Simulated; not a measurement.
**Optical response of Ba2HN**

What colour and refractive index does Ba2HN have at this level of theory?

Calculated with an electronic-structure code; DFT, PBEsol, plane-wave PAW, default files, scalar-relativistic, independent-particle optical response without local fields.

### 1. Starting point

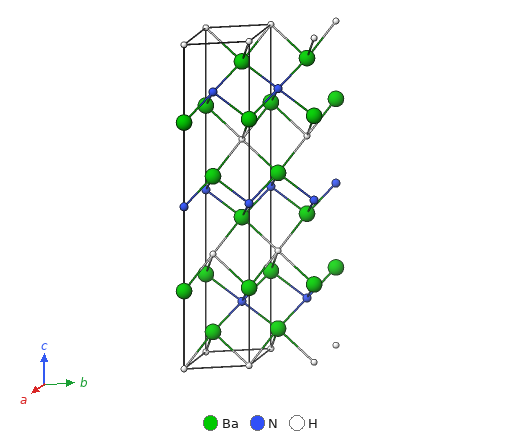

Start, viewed slightly off an axis; barium green, nitrogen blue, hydrogen white. 1×2×1 cells are drawn. This picture shows the conventional cell, with its axes. Bonds to atoms that aren't drawn are left out. Some periodic images of atoms are drawn too.

### 2. Ground state and bands

The self-consistent density comes first; it also tells whether there is a gap, which decides the occupations and the need for a Drude term.

This step: DFT, PBEsol, plane-wave PAW, default files, scalar-relativistic, ground state.

The input, input.yaml:

```yaml
crystal:
  lattice:
    - [2.013, 1.1622060919, 6.831]
    - [-2.013, 1.1622060919, 6.831]
    - [0.0, -2.3244121838, 6.831]
  atoms:
    - { symbol: Ba, position: [0.75996, 0.75996, 0.75996] }
    - { symbol: Ba, position: [0.24004, 0.24004, 0.24004] }
    - { symbol: "N", position: [0.5, 0.5, 0.5] }
    - { symbol: H, position: [0.0, 0.0, 0.0] }
kpoints:
  mp_grid: { grid: [7, 7, 7] }
  band_path:
    path:
      - [[0.0, 0.0, 0.0], [0.5, 0.0, 0.0], [0.5, 0.18596441, -0.18596441]]
      - [[0.81403559, 0.5, 0.18596441], [0.5, 0.5, 0.5], [0.0, 0.0, 0.0], [0.3429822, 0.0, -0.3429822]]
      - [[0.6570178, 0.3429822, 0.0], [0.5, 0.5, 0.0], [0.6570178, 0.6570178, 0.18596441], [0.5, 0.5, 0.5]]
      - [[0.5, 0.0, 0.0], [0.81403559, 0.3429822, 0.3429822]]
    npoints: 5
scf:
  occupations: { method: fermi_dirac, width: 0.05 }
  n_extra_bands: 8
hamiltonian:
  xc: pbesol
  pseudopotentials: { kind: paw }
output:
  forces: true
  stress: true
  populations: true
  write_bands: true
```

Run with:

```sh
$ dft run input.yaml --threads 4 --pin off --max-ram 8192MiB --backend cpu --events-out ev --progress --plain --runs-dir out
```

Numbers of over 12 decimals in the logs are rounded to 6 here.

What it wrote:

```text
basis.fft_grid_basis auto: the FFT boxes are laid along the combinations [[1, 0, -1], [0, 1, -1], [0, 0, 1]] of the cell's own vectors, 4.026, 4.026 and 7.216 Å long. The dense box has 27×27×50 points. Along the cell's own vectors, as sized, it would have 50×50×50, 3.43 times as many. Of the 12 symmetry operations that the crystal satisfies within crystal.symmetry.tolerance (time reversal apart; of a slab, those that [...]
scf.n_extra_bands = 8 over 13 filled bands (N_el = 26.0): the run solves 21 bands
Engine: dft, x86_64-unknown-linux-gnu
Pseudopotentials: kind: paw
Pseudopotential: Ba, paw, valence charge 10, recommended cutoff 420 eV (normal), Ba.paw
Pseudopotential: N, paw, valence charge 5, recommended cutoff 420 eV (normal), N.paw
Pseudopotential: H, paw, valence charge 1, recommended cutoff 420 eV (normal), H.paw
Functional definition: PBEsol
  exchange = pbesol_x
  correlation = pbesol_c
Crystal: 4 atoms, lattice volume = 95.888 Å³
Basis set: ecut = 420 eV, 1895 PW (Γ), FFT grids on a1−a3, a2−a3, a3, exchange–correlation on 54×54×100 points (8 copies of the dense FFT grid, shifted against one another)
Bands: 21, of which v1, the nominal top of the filled ones, is band 13 counted from 1 (12 counted from 0)
Symmetry: 12 space group operations
Space group: R-3m (ITA 166), of the structure as read, at distance tolerance 4.6e-5 Å
k-points: 44 of 343
Non-local potential: Ba, projectors of the file, l = 0: 3, l = 1: 2, l = 2: 2, l = 3: 2
Non-local potential: N, projectors of the file, l = 0: 2, l = 1: 2, l = 2: 1
Non-local potential: H, projectors of the file, l = 0: 2, l = 1: 1
PAW form: soft (Blöchl's): semilocal exchange-correlation on the pseudo side does not see the compensation charge
PAW frozen core: Ba, regenerated for the run's functional, and the local potential with it (the file was generated under x = pbe(κ = 0.804, μ = 0.219515), c = pbe(β = 0.066725))
PAW frozen core: N, regenerated for the run's functional, and the local potential with it (the file was generated under x = pbe(κ = 0.804, μ = 0.219515), c = pbe(β = 0.066725))
PAW one-centre angular grid: Ba, 194 points (default); XC on 64 Gauss nodes
PAW one-centre angular grid: N, 110 points (default); XC on 64 Gauss nodes
PAW one-centre angular grid: H, 110 points (default); XC on 64 Gauss nodes
Initial density: superposition of atomic densities (neutral atoms: chi_scale 0, normalization atom), corrected by the library's trained network
Initial wavefunctions: pseudopotential atomic-orbital guess
Functional: x = pbesol(κ = 0.804, μ = 0.123457), c = pbesol(β = 0.046)
SCF iter   1: F=—  HF=-12121.647183 eV  |F-HF|=—  |Δ(HF+E_count)|=         —  Δρ=9.18e-3  dr2=1.08e-1  ethr=1.77e-3  ⟨swp⟩=7.3  Hψ=5809  notcnv=0  defer=23
preconditioner: auto → Resta (q_TF=auto, 2.195 Å⁻¹)  ε∞=3.1  [insulator: Δε(μ)=0.993 eV  Ē_g=12.137 eV  σ=0.050 eV  W_gap=1.00  n_scr=22 (ndim 8)  ℏωp=17.8 eV  f_vac=0.000  D(μ)=0.00/eV (n_scr^D=0)  ε∞_Penn≈3.1]
SCF iter   2: F=—  HF=-12121.631038 eV  |F-HF|=—  |Δ(HF+E_count)|=   1.61e-2  Δρ=2.91e-3  dr2=1.28e-2  ethr=4.14e-4  ⟨swp⟩=2.0  Hψ=1547  notcnv=0  defer=91
SCF iter   3: F=—  HF=-12121.629700 eV  |F-HF|=—  |Δ(HF+E_count)|=   1.34e-3  Δρ=6.14e-4  dr2=3.35e-4  ethr=4.94e-5  ⟨swp⟩=2.0  Hψ=961  notcnv=0  defer=94
SCF iter   4: F=—  HF=-12121.629744 eV  |F-HF|=—  |Δ(HF+E_count)|=   4.41e-5  Δρ=1.99e-4  dr2=6.27e-5  ethr=1.29e-6  ⟨swp⟩=2.9  Hψ=1339  notcnv=0  defer=94
SCF iter   5: F=—  HF=-12121.629762 eV  |F-HF|=—  |Δ(HF+E_count)|=   1.86e-5  Δρ=3.81e-5  dr2=1.85e-6  ethr=2.41e-7  ⟨swp⟩=3.0  Hψ=1333  notcnv=0  defer=94
SCF iter   6: F=-12121.629764 eV  HF=-12121.629764 eV  |F-HF|=1.97e-9  |Δ(HF+E_count)|=   1.49e-6  Δρ=7.32e-6  dr2=6.86e-8  ethr=3.85e-10  ⟨swp⟩=9.5  Hψ=6147  notcnv=0
SCF 1 converged in 6 iterations: F = -12121.629764 eV  dr2 = 6.86e-8
  greatest PAW one-centre occupation: 0.956 electrons in one spin orbital (limit 2), on the Ba atom at site 1 (counted from 0), in its partial waves of l = 0
NSCF: frozen V_eff on 49 k-points
SCF converged after 6 iterations
Free energy (F): -12121.629764 eV
Harris-Foulkes:  -12121.629764 eV  (|F-HF|=1.97e-9)
Internal energy: -12121.629762 eV  (E = F + TS)
E sigma→0 (E₀):  -12121.629763 eV
Entropy (-TS):   -0.000002 eV (-0.001 meV/atom)
Fermi energy:    8.184987 eV
--- Per-component energies (eV) ---
  E_band       = -82.699365
  E_kinetic    = 477.755996
  E_local      = -902.097914  (includes V_loc(G=0)·N_el)
  E_nonlocal   = 164.129919
  E_hartree    = 314.677503
  E_xc         = -402.419580
  E_vxc        = -359.212409  (∫ρ·V_xc dr)
  E_paw        = -10403.090619  (= ΣΔE_a)
  E_vpaw       = -92.624083  (= ΣTr[D̂ρ^β])
  E_aug_tail   = -0.000960  (compensation charges beyond the density's cutoff)
  E_ewald      = -1370.915073
  E_core_change = 0.330965  (= ΣΔE_core)
  E_smearing   = -0.000002  (= −TS)
  E_closure    = -0.000000  (closes the sum)
  Σ components = -12121.629764   (vs F -12121.629764, Δ=0.00e0)
--- Forces (eV/Å), atoms counted from 1 ---
  atom   1  Ba     0.00000000     0.00000000     0.21590593
  atom   2  Ba     0.00000000    -0.00000000    -0.21590593
  atom   3  N      0.00000000     0.00000000     0.00000000
  atom   4  H     -0.00000000    -0.00000000    -0.00000000
  max |Σ_I F_I| component: 5.55e-17 eV/Å
--- Stress (GPa, compression-positive) ---
       -2.037361       0.000000       0.000000
        0.000000      -2.037361      -0.000000
        0.000000      -0.000000      -1.568865
  P = ⅓ Tr σ = -1.8812 GPa (-18.812 kbar)
--- Band table (eV; the first three rows and the last of 44) ---
  k-point 0: bands = [... 9 lower, 4.7330, 6.0798, 6.9494, 6.9494, 10.7190, 10.8722, 11.1704, 11.1704, ... 4 higher]
  k-point 1: bands = [... 9 lower, 4.7283, 6.3918, 7.0411, 7.1637, 10.1599, 10.6963, 11.0498, 11.3754, ... 4 higher]
  k-point 2: bands = [... 9 lower, 4.9622, 6.8486, 7.1963, 7.1994, 9.5111, 10.2213, 10.9455, 11.8288, ... 4 higher]
  k-point 43: bands = [... 9 lower, 4.8198, 6.7467, 6.9186, 7.0493, 9.6825, 9.9622, 11.1406, 11.6832, ... 4 higher]
--- Löwdin populations: 4 sites ---
  site symbol       q [e]
     0     Ba      8.4518
     1     Ba      8.4518
     2      N      6.6655
     3      H      1.6151
  spilling = 0.031380 (of n_electrons = 26.000000)
```

The job ended after 5.7 s (4 threads of Intel Xeon at 2.50GHz (Skylake/Cascade Lake), shared host; peak memory 0.45 GiB).

Numbers from this step:

| Quantity | Value |
| --- | --- |
| free energy | -12121.6298 eV |
| Fermi energy | 8.185 eV |
| gap by band count | 1.140 eV |
| electrons | 26 |
| symmetry operations | 12 |
| pressure | -1.881 GPa |
| volume | 95.89 Å³ |
| gap on the path | 0.9970 eV |
| least direct gap on the path | 1.302 eV |

There is a gap, 1.00 eV on the path, so no carriers' term is needed. The cell is left with a pressure of -1.9 GPa and forces up to 0.22 eV/Å, as it stands unrelaxed at this level.

The electronic bands at the labelled points (eV, zero at the Fermi level; v1 is the highest filled band, c1 the lowest empty one):

```csv
point,v4,v3,v2,v1,c1,c2,c3,c4
Γ,-3.45,-2.10,-1.24,-1.24,2.53,2.69,2.98,2.98
L,-3.06,-1.34,-0.90,-0.56,0.76,1.91,2.58,3.77
B1,-3.00,-1.04,-0.86,-0.71,1.28,1.62,2.76,2.96
jump to B,-3.00,-1.04,-0.86,-0.71,1.28,1.62,2.76,2.96
Z,-3.54,-1.47,-1.21,-1.21,1.03,2.76,3.12,3.12
Γ,-3.45,-2.10,-1.24,-1.24,2.53,2.69,2.98,2.98
X,-2.98,-1.06,-0.81,-0.77,1.29,1.69,2.74,2.96
jump to Q,-2.98,-1.06,-0.81,-0.77,1.29,1.69,2.74,2.96
F,-2.86,-1.82,-0.98,-0.85,0.47,1.93,3.38,4.17
P1,-2.92,-1.72,-0.96,-0.74,0.56,1.81,3.24,4.20
Z,-3.54,-1.47,-1.21,-1.21,1.03,2.76,3.12,3.12
jump to L,-3.06,-1.34,-0.90,-0.56,0.76,1.91,2.58,3.77
P,-2.92,-1.72,-0.96,-0.74,0.56,1.81,3.24,4.20
```

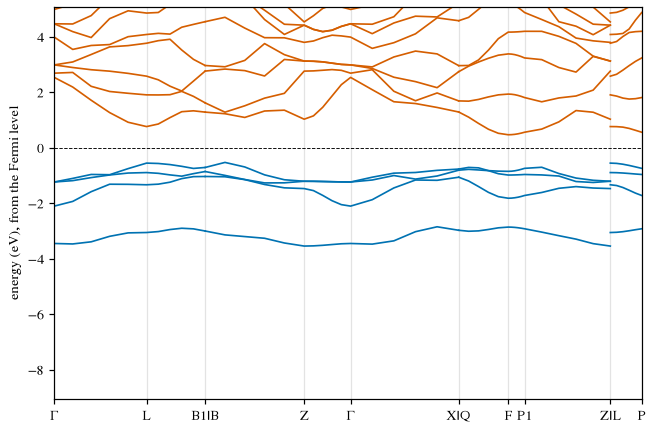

Electronic bands along the path; lines of filled and empty bands in two colours.

### 3. Spectrum

With the density converged, the vertical transitions are summed over the zone.

This step: DFT, PBEsol, plane-wave PAW, default files, scalar-relativistic, independent-particle optical response without local fields.

input.yaml, the sections that differ from step 2:

```yaml
kpoints:
  mp_grid: { grid: [7, 7, 7] }
scf:
  occupations: { method: fixed }
output:
  optics:
    e_range: [0, 14]
    de: 0.05
    sigma: 0.1
    nscf_kmesh: { grid: [8, 8, 8] }
    bands: { spectra_wanted_up_to: 14 }
# crystal, hamiltonian: as in step 2
```

What it wrote:

```text
[...]
Crystal: 4 atoms, lattice volume = 95.888 Å³
Basis set: ecut = 420 eV, 1895 PW (Γ), FFT grids on a1−a3, a2−a3, a3
Bands: 17, of which v1, the nominal top of the filled ones, is band 13 counted from 1 (12 counted from 0)
Symmetry: 12 space group operations
[...]
k-points: 44 of 343
[...]
SCF iter   1: F=—  HF=-12121.647846 eV  |F-HF|=—  |Δ(HF+E_count)|=         —  Δρ=9.27e-3  dr2=1.11e-1  ethr=1.77e-3  ⟨swp⟩=4.9  Hψ=3643  notcnv=0  defer=83
[...]
SCF iter  10: F=-12121.629769 eV  HF=-12121.629769 eV  |F-HF|=3.64e-12  |Δ(HF+E_count)|=  1.64e-11  Δρ=2.14e-8  dr2=5.18e-13  ethr=1.00e-12  ⟨swp⟩=4.5  Hψ=2851  notcnv=0
SCF 1 converged in 10 iterations: F = -12121.629769 eV  dr2 = 5.18e-13
[...]
NSCF: frozen V_eff on 65 k-points
[...]
output.optics: what the bands over the 56 summed would add to eps1, eps2 and the energy-loss function is held between a lower and an upper bound (7 Lanczos steps). eps1, eps2 and their loss function (loss_summed_bands) are given on every row as the summed bands alone make them. Along an axis, on a row where the two bounds hold the loss function to about 1 % of the greater of itself and 0.5 % of |1/eps|, its cell (loss_completed) is given, with the completed eps1 and eps2 that it is formed of (a cell that is left empty reads nan in the table and null in the record). The two bounds hold it so along every axis on all 281 rows up to 14.000 eV. [rest of the remark cut]
SCF converged after 10 iterations
Free energy (F): -12121.629769 eV
[...]
Internal energy: -12121.629769 eV  (E = F + TS)
E sigma→0 (E₀):  -12121.629769 eV
Fermi energy:    7.579657 eV
[...]
--- Band table (eV; the first three rows and the last of 44) ---
  k-point 0: bands = [... 9 lower, 4.7328, 6.0799, 6.9495, 6.9495, 10.7190, 10.8722, 11.1704, 11.1704]
  k-point 1: bands = [... 9 lower, 4.7282, 6.3919, 7.0412, 7.1638, 10.1599, 10.6962, 11.0498, 11.3754]
  k-point 2: bands = [... 9 lower, 4.9621, 6.8487, 7.1964, 7.1995, 9.5110, 10.2212, 10.9455, 11.8288]
  k-point 43: bands = [... 9 lower, 4.8197, 6.7468, 6.9187, 7.0494, 9.6824, 9.9621, 11.1406, 11.6832]
```

Wall time 2.2 min (4 threads); peak memory 1.5 GiB.

This step gave:

* electronic dielectric constant ε∞, mean over x, y and z (by symmetry where fewer were run): 7.565
* absorption onset, first axis (α over 10⁴ cm⁻¹, or the direct gap if that lies higher): 1.316 eV
* main peak of Im epsilon, first axis: 3.042 eV
* centre of weight of the strongest loss peak in the window: 10.37 eV
* photocurrent from vertical transitions in a film 500 nm thick on a perfect mirror (two passes), AM1.5G, no front reflection, all carriers collected: 34.67 mA/cm²
* least direct gap on the mesh: 1.316 eV
* bands summed: 56
* spectra valid up to: 20.91 eV
* program's estimate of the k-sum error in Im epsilon: 0.3 %
* electrons in the f-sum: 23.37

The Im ε has structure finer than the step of the table below, so its rows give means over 1 eV, whole bins alone (the curve runs from 0 to 14 eV). Peaks (eV: height): E ∥ x or y 2.3: 7.91, 3.0: 7.97, 3.8: 6.51, 4.7: 7.52, 13.6: 3.26; E ∥ z 2.3: 14.8, 3.1: 8.29, 5.5: 5.79.

Table of Im ε by photon energy; means over each step:

```csv
photon energy (eV),E ∥ x or y,E ∥ z
1,0.212,0.210
2,4.82,6.21
3,6.73,7.06
4,5.28,3.04
5,5.79,3.89
6,3.98,5.26
7,3.22,5.14
8,2.57,2.46
9,1.73,1.30
10,1.37,0.995
11,0.587,0.387
12,0.795,0.593
13,1.36,0.980
```

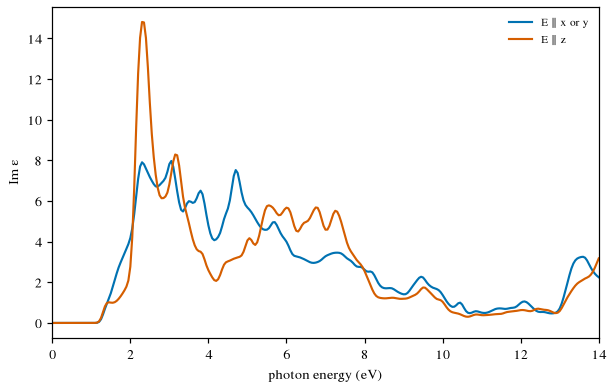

Im ε against photon energy.

The Re ε by photon energy:

```csv
photon energy (eV),E ∥ x or y,E ∥ z
0,7.56,7.58
1,8.46,8.48
2,10.8,14.7
3,5.38,4.48
4,2.08,1.75
5,1.13,4.14
6,0.0660,1.98
7,0.998,0.245
8,-0.0793,-1.61
9,0.549,0.197
10,-0.143,-0.109
11,0.951,1.02
12,1.67,1.65
13,3.13,2.74
14,1.01,2.55
```

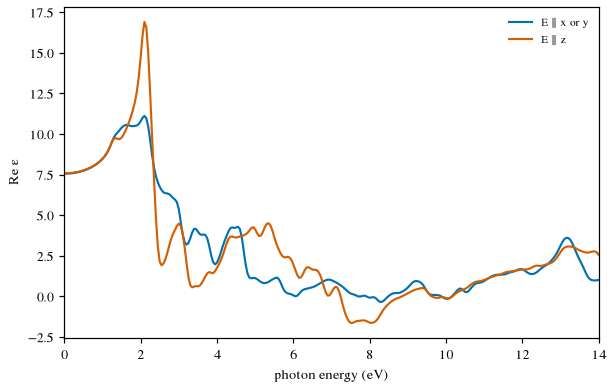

Re ε, plotted against photon energy.

[end of part 1 of 2]

[Logs are printed without paths, hosts, clocks, repeated set-up lines and the standing remarks that a program may print on its own settings, such as how far it seeks lower states.]

[Hosts, paths, dates, database ids (printed as entryN), source tags and the programs' standing remarks are cut or masked in the printed files.]
